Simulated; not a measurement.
Single-point calculation, with input and output: CH3F

- system: CH3F, SMILES CF
- method: RHF-CCSD(T), frozen core/def2-TZVPP

The geometry is a minimum found at another level. The geometry comes from this level: PBE0-D4/def2-TZVP.

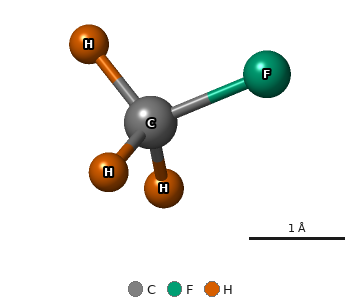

Figure 1. The structure as given in the input (ball-and-stick view, seen at a tilt). Bond lengths as drawn: C–F 1.38 Å and C–H 1.09 Å.

The input
```yaml
crystal:
  periodic: [false, false, false]
  atoms:
    - {symbol: C, position_ang: [-0.050685, 0.032909, 0.007811]}
    - {symbol: F, position_ang: [1.094087, -0.710455, -0.168621]}
    - {symbol: H, position_ang: [-0.918747, -0.626922, -0.057958]}
    - {symbol: H, position_ang: [-0.104823, 0.795975, -0.771953]}
    - {symbol: H, position_ang: [-0.019843, 0.508483, 0.990721]}
basis:
  gaussian: {orbitals: def2-TZVPP}
correlation: {method: ccsd_t}
```

Launched with:
```bash
dft run in.yaml --threads 2 --pin off --events-out ev --progress --plain --max-ram 4352MiB
```

Log
```
Functional definition: HF
  name "HF"
  cite "Fock, Z. Phys. 61, 126 (1930) doi:10.1007/BF01340294"
  parent pbe
  exchange = exact_x
  correlation = 0
623 factors; integrals over basis functions are off by at most 1.1e-3 eV
mean field evaluation 1: about -3784.2632 eV, gradient 2.1e1 eV
mean field evaluation 2: about -3784.2654 eV, gradient 2.1e1 eV
mean field evaluation 4: about -3785.1507 eV, gradient 2.4e0 eV
mean field evaluation 8: about -3785.1642 eV, gradient 2.3e-5 eV
mean field evaluation 16: about -3785.1638 eV, gradient 3.2e-1 eV
mean field -3785.16418691 eV, -139.1022181926 hartree, gradient 1.1e-6 eV, S^2 0.000000; 0 other end points of the search recorded, 0 dependent functions left out
2 core orbitals not correlated: weight in the atoms' cores, before any rotation towards them, 1.000 or more for the frozen orbitals, at most 0.000 for the correlated occupied ones
reference -3785.16418691 eV, -139.1022181926 hartree; 7, 7 occupied and 95, 95 virtual orbitals, 623 factors
second order -11.75847599 eV of doubles, -0.00000000 eV of singles
cycle   1  -11.91686495 eV  change   -1.6e-1 eV  update   6.3e-2
cycle   2  -12.16320072 eV  change   -2.5e-1 eV  update   1.8e-2
cycle   3  -12.21880935 eV  change   -5.6e-2 eV  update   8.0e-3
cycle   4  -12.21442302 eV  change    4.4e-3 eV  update   1.4e-3
cycle   5  -12.21445317 eV  change   -3.0e-5 eV  update   5.0e-4
cycle   6  -12.21480139 eV  change   -3.5e-4 eV  update   1.3e-4
cycle   7  -12.21476780 eV  change    3.4e-5 eV  update   4.2e-5
cycle   8  -12.21475847 eV  change    9.3e-6 eV  update   1.1e-5
perturbative correction -0.35290743 eV, -0.0129691087 hartree
Total energy: -3797.73185281 eV, -139.5640713956 hartree
```

Summary

```tsv
quantity	value
outcome	converged
total energy	−3797.7319 eV
mean-field energy	−3785.1642 eV
CCSD correlation	−12.2148 eV
(T) correction	−0.3529 eV
T1 diagnostic	0.009
SCF solution under orbital rotations	stable
hardware	2 threads of AMD EPYC 7571, 11 GiB of memory available, shared host
wall time	5.5 s (CPU time 9.6 s)
peak memory	0.32 GiB
```
